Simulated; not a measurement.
IrRu (space group R-3m, No. 166): the input geometry of an electronic-structure calculation (not necessarily at equilibrium).

```yaml
crystal:
  lattice:
    - [2.69629, 0.00000, 0.00000]
    - [-1.34814, 2.33505, 0.00000]
    - [0.00000, 0.00000, 13.27735]
  atoms:
    - { symbol: Ru, position: [0.66667, 0.33333, 0.83333] }
    - { symbol: Ir, position: [0.00000, 0.00000, 0.00000] }
    - { symbol: Ru, position: [0.33333, 0.66667, 0.16667] }
    - { symbol: Ir, position: [0.66667, 0.33333, 0.33333] }
    - { symbol: Ru, position: [0.00000, 0.00000, 0.50000] }
    - { symbol: Ir, position: [0.33333, 0.66667, 0.66667] }
```

Describe the stacking along c, with columns A (0, 0), B (1/3, 2/3), C (2/3, 1/3) of the hexagonal mesh.

Ir(A) – Ru(B) – Ir(C) – Ru(A) – Ir(B) – Ru(C) (six layers in 13.28 Å).

As equal spheres, ABCABC: cubic close packing.

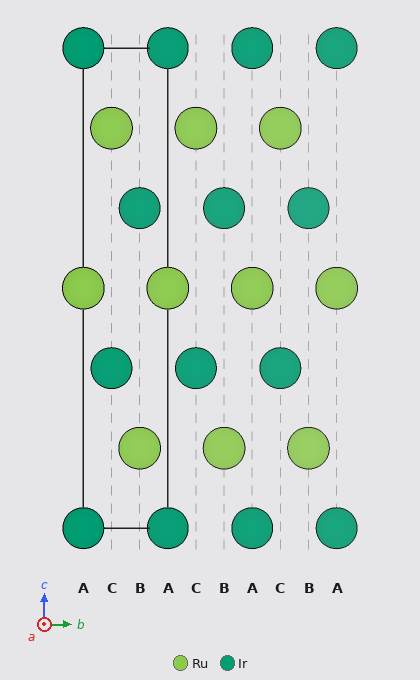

The picture looks along a close-packed row of the hexagonal mesh; c points upwards. The dashed lines mark the three columns A (0, 0), B (1/3, 2/3) and C (2/3, 1/3). The sequence starts with the first layer at or above the cell's origin.

Run time: the PBEsol single point behind this (2 atoms in its input) took 20 s (wall time) on one thread (processor not recorded). The program was a development build.
